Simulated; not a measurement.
**AlGeH2 (quartet): trial inputs and their diagnosis at a displaced geometry (v1)**

2 inputs are run for AlGeH2 (quartet) as typed; the log has to tell whether the result can be used and what must change.

Program: an electronic-structure code, Gaussian basis. Level of theory: the settings change from run to run. These are calculated values, not measurements.

23 further runs of the same task are left out: 2 for a known fault of the program, 9 that didn't finish, 12 set aside as unsound or not needed.

### 1 What is computed

The geometry is a PBE0/def2-TZVP stationary point (not a proven minimum) with its atoms shifted at random (size 0.040 Å). No spin-orbit coupling is included. The filled d shell of Ge may be among the frozen orbitals whatever the setting's name suggests; the logs give the count.

4 atoms, charge 0, spin multiplicity 4.

Atoms are counted from 1 here; the program's logs count them from 0.

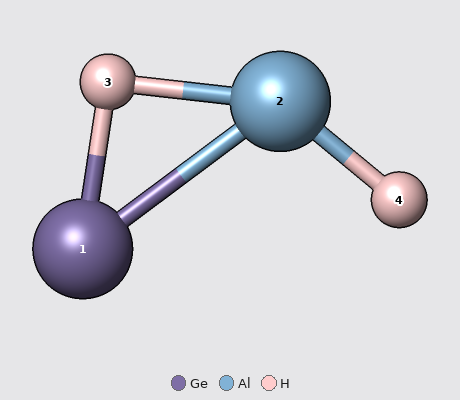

The structure; germanium purple, aluminium light blue, hydrogen pink; atoms are numbered from 1 in the order of the file.

Geometry (Å):

```
atom     x (Å)     y (Å)     z (Å)
 Ge1   0.00031  -0.02538   0.73237
 Al2  -0.00053   0.07631  -1.86717
  H3   0.04744   1.27308  -0.49041
  H4  -0.05534  -1.48724  -2.30764
```

### 2 Try 1

Contents of in.yaml:

```yaml
crystal:
  periodic: [false, false, false]
  atoms:
    - {symbol: Ge, position_ang: [0.000306, -0.025375, 0.732371]}
    - {symbol: Al, position_ang: [-0.000528, 0.076315, -1.867171]}
    - {symbol: H, position_ang: [0.047436, 1.273083, -0.490413]}
    - {symbol: H, position_ang: [-0.055340, -1.487242, -2.307640]}
basis:
  gaussian: {orbitals: cc-pVDZ}
magnetization: {spin_polarized: false, initial_magnetization: 3}
correlation: {method: ccsd(t), electrons: outside_noble_gas}
```

Started as:

```
> dft run in.yaml --threads 1 --pin off --events-out ev --progress --plain --max-ram 2393MiB
```

What it wrote:

```text
Error: YAML parse error: error: line 11 column 23: unknown variant `ccsd(t)`, expected one of mp2, rpa, ccsd, ccsd_t, bccd, bccd_t, ccsdt, ccsdt_q, ccsdt_q_b, ccsdtq, fci, sc_nevpt2, fic_nevpt4_sd, fic_mrcisd_q, fic_mrcisd_q_relaxed
  --> <input>:11:23
   |
 9 |   gaussian: {orbitals: cc-pVDZ}
10 | magnetization: {spin_polarized: false, initial_magnetization: 3}
11 | correlation: {method: ccsd(t), electrons: outside_noble_gas}
   |                       ^ unknown variant `ccsd(t)`, expected one of mp2, rpa, ccsd, ccsd_t, bccd, bccd_t, ccsdt, ccsdt_q, ccsdt_q_b, ccsdtq, fci, sc_nevpt2, fic_nevpt4_sd, fic_mrcisd_q, fic_mrcisd_q_relaxed
```

Run time: 0.03 s. Hardware: 1 thread of Arm Neoverse V1, shared host.

**Diagnosis.** The run was refused. The method's name isn't one that the program knows. To mend it, name one from the list in the message.

### 3 Try 2

Contents of in.yaml:

```yaml
crystal:
  periodic: [false, false, false]
  atoms:
    - {symbol: Ge, position_ang: [0.000306, -0.025375, 0.732371]}
    - {symbol: Al, position_ang: [-0.000528, 0.076315, -1.867171]}
    - {symbol: H, position_ang: [0.047436, 1.273083, -0.490413]}
    - {symbol: H, position_ang: [-0.055340, -1.487242, -2.307640]}
basis:
  gaussian: {orbitals: cc-pVDZ}
magnetization: {spin_polarized: false, initial_magnetization: 11}
correlation: {method: mp2, electrons: valence}
output: {forces: true}
```

The command is unchanged.

What it wrote, cut to the lines that bear on the results:

```text
Functional definition: HF
  name "HF"
  cite "Fock, Z. Phys. 61, 126 (1930) doi:10.1007/BF01340294"
  parent pbe
[...]
597 factors; integrals over basis functions are off by at most 9.6e-4 eV
[...]
mean field -63027.79885865 eV, -2316.2288862789 hartree, gradient 1.9e-6 eV, S^2 35.750000; 13 other end points of the search recorded, 0 dependent functions left out
[...]
14 core orbitals not correlated: weight in the atoms' cores, before any rotation towards them, 1.000 or more for the frozen orbitals, at most 0.000 for the correlated occupied ones
reference -63027.79885865 eV, -2316.2288862789 hartree; 15, 4 occupied and 26, 37 virtual orbitals, 597 factors
second order -1.18508779 eV of doubles, -0.01710557 eV of singles
[...]
Total energy: -63029.00105201 eV, -2316.2730660700 hartree
Atom 0 at     0.000306    -0.025375     0.732371 Å, force    -0.128158    -3.780053     8.245193 eV/Å
Atom 1 at    -0.000528     0.076315    -1.867171 Å, force     0.086194     2.605437    -4.002809 eV/Å
Atom 2 at     0.047436     1.273083    -0.490413 Å, force     0.164486     4.563217    -2.842468 eV/Å
Atom 3 at    -0.055340    -1.487242    -2.307640 Å, force    -0.122522    -3.388601    -1.399916 eV/Å
Dipole moment:    -0.013057    -0.405582     1.032381 e Å
```

Run time: 24 s. Hardware: 1 thread of Arm Neoverse V1, shared host.

**Diagnosis.** The run converged, which proves nothing about the input. Far too many unpaired electrons are asked for. Its energy belongs to the state of multiplicity 12, not to the quartet that was meant. Cure: set initial_magnetization to that of the wanted state.

### 4 How the runs ended

```
try                level      ended                                               cause    time
  1    'ccsd(t)'/cc-pVDZ    refused  the method's name isn't one that the program knows  0.03 s
  2  MP2 on ROHF/cc-pVDZ  converged       far too many unpaired electrons are asked for    24 s
```

1 refused, 1 converged. The input that converges on a wrong geometry or spin is the dangerous one: no error points at it, so geometry and ⟨S²⟩ have to be checked.
